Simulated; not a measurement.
# BaO: how far functionals differ on the gap

BaO, cubic, space group Fm3̄m (No. 225); a = 5.500 Å. Every run used the same cell, in Quantum ESPRESSO.

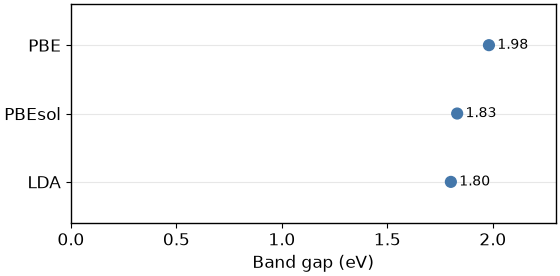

LDA gives the smallest gap, 1.80 eV, and PBE the largest, 1.98 eV. All place the band edges at X, so the gap is direct.

Unless a measurement is named, the values are calculated.

Wall times in the study that this comes from, which may hold more runs than are used here (LDA, BaO, 2 atoms), on shared hosts:

| program | run | k-mesh | cutoff | dense mesh | hardware | runs | wall time |
| --- | --- | --- | --- | --- | --- | --- | --- |
| Quantum ESPRESSO's pw.x | SCF | 6×6×6 | 84 Ry | – | 4 MPI ranks of Intel Xeon Platinum 8375C at 2.90GHz (Ice Lake) | 1 | 3.6 s |
| Quantum ESPRESSO's pw.x | SCF | 8×8×8 | 84 Ry | – | 4 MPI ranks of Intel Xeon Platinum 8375C at 2.90GHz (Ice Lake) | 8 | 6.2 to 13 s each |
| Quantum ESPRESSO's pw.x | states at fixed density | 20×20×20 | 84 Ry | 20×20×20 | 4 MPI ranks of Intel Xeon Platinum 8375C at 2.90GHz (Ice Lake) | 1 | 27 s |
| Quantum ESPRESSO's pw.x | bands at fixed density | – | 84 Ry | – | 4 MPI ranks of Intel Xeon Platinum 8375C at 2.90GHz (Ice Lake) | 8 | 1.7 to 18 s each |
| Quantum ESPRESSO's ph.x | phonons by linear response | 8×8×8 | 84 Ry | – | 4 MPI ranks of Intel Xeon Platinum 8375C at 2.90GHz (Ice Lake) | 1 | 75 s |
| Quantum ESPRESSO's dynmat.x | zone-centre modes, IR and Raman | 8×8×8 | 84 Ry | – | 1 thread of Intel Xeon Platinum 8375C at 2.90GHz (Ice Lake) | 2 | 0.56 s each |
| Quantum ESPRESSO's pw.x | SCF | 8×8×8 | 45 Ry | – | 4 MPI ranks of Intel Xeon Platinum 8375C at 2.90GHz (Ice Lake) | 1 | 4.5 s |
| Quantum ESPRESSO's pw.x | states at fixed density | 18×18×18 | 45 Ry | 18×18×18 | 4 MPI ranks of Intel Xeon Platinum 8375C at 2.90GHz (Ice Lake) | 1 | 8.5 s |
| Quantum ESPRESSO's pw.x | bands at fixed density | – | 45 Ry | – | 4 MPI ranks of Intel Xeon Platinum 8375C at 2.90GHz (Ice Lake) | 1 | 7.4 s |
| Quantum ESPRESSO's pw.x | cell relaxation | 8×8×8 | 84 Ry | – | 4 MPI ranks of Intel Xeon Platinum 8375C at 2.90GHz (Ice Lake) | 1 | 26 s |
| Quantum ESPRESSO's pw.x | states at fixed density | 18×18×18 | 84 Ry | 18×18×18 | 4 MPI ranks of Intel Xeon Platinum 8375C at 2.90GHz (Ice Lake) | 1 | 20 s |
| Quantum ESPRESSO's pw.x | SCF | 8×8×8 | 50 Ry | – | 4 MPI ranks of Intel Xeon Platinum 8375C at 2.90GHz (Ice Lake) | 1 | 3.7 s |
| Quantum ESPRESSO's pw.x | states at fixed density | 18×18×18 | 50 Ry | 18×18×18 | 4 MPI ranks of Intel Xeon Platinum 8375C at 2.90GHz (Ice Lake) | 1 | 9.4 s |
| Quantum ESPRESSO's pw.x | bands at fixed density | – | 50 Ry | – | 4 MPI ranks of Intel Xeon Platinum 8375C at 2.90GHz (Ice Lake) | 3 | 1.9 to 7.8 s each |

Each time is that of one step. Some steps read the files of earlier runs, which need not all be listed here.

[This study's Quantum ESPRESSO runs used version 7.5.]
